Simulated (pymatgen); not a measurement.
# X-ray and neutron powder patterns of KMnF₃

KMnF₃ in the tetragonal space group I4/mcm, with a = 5.876 Å and c = 8.418 Å (computed by DFT). The two patterns below are simulations from the same structure, for Cu Kα radiation (1.5418 Å) and neutrons of 1.909 Å (without magnetic scattering). The axis Q = 4π sin θ/λ doesn’t depend on the wavelength, so lines of the same planes stand at the same place.

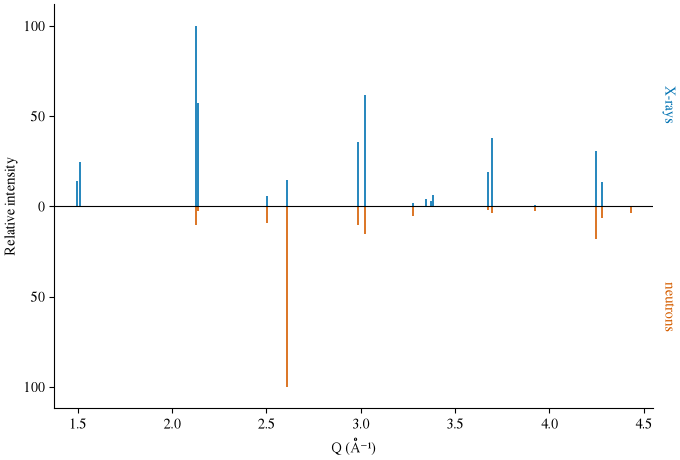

In the range that both cover, (112) (d = 2.957 Å) is the strongest line with X-rays and (202) (d = 2.409 Å) with neutrons. (202) goes from 14 % with X-rays to 100 % with neutrons. (112) goes from 100 % with X-rays to 11 % with neutrons. X-rays scatter from electrons, so Mn with 25 of them outweighs F with 9, and the atoms' scattering falls off towards high Q. Neutrons scatter from nuclei, without such a fall-off, and with scattering lengths that have nothing to do with the number of electrons: −3.7 fm for Mn, 3.7 fm for K and 5.7 fm for F. The negative sign of Mn means a phase opposite to that of the other nuclei. The X-ray pattern was computed with B factors of 0.8 to 1.1 Å², the neutron pattern with the atoms at rest. Both patterns are scaled to their strongest line in the range shown, and some weak lines are left out. The structure is taken as given: this run doesn't tell whether it is the form that the compound takes at room conditions.

Run times and hardware (pymatgen, KMnF3), all on 1 thread of Arm Neoverse V1, shared host:

| run | wall time |
| --- | --- |
| X-ray powder pattern | 1.5 s |
| neutron powder pattern | 1.5 s |
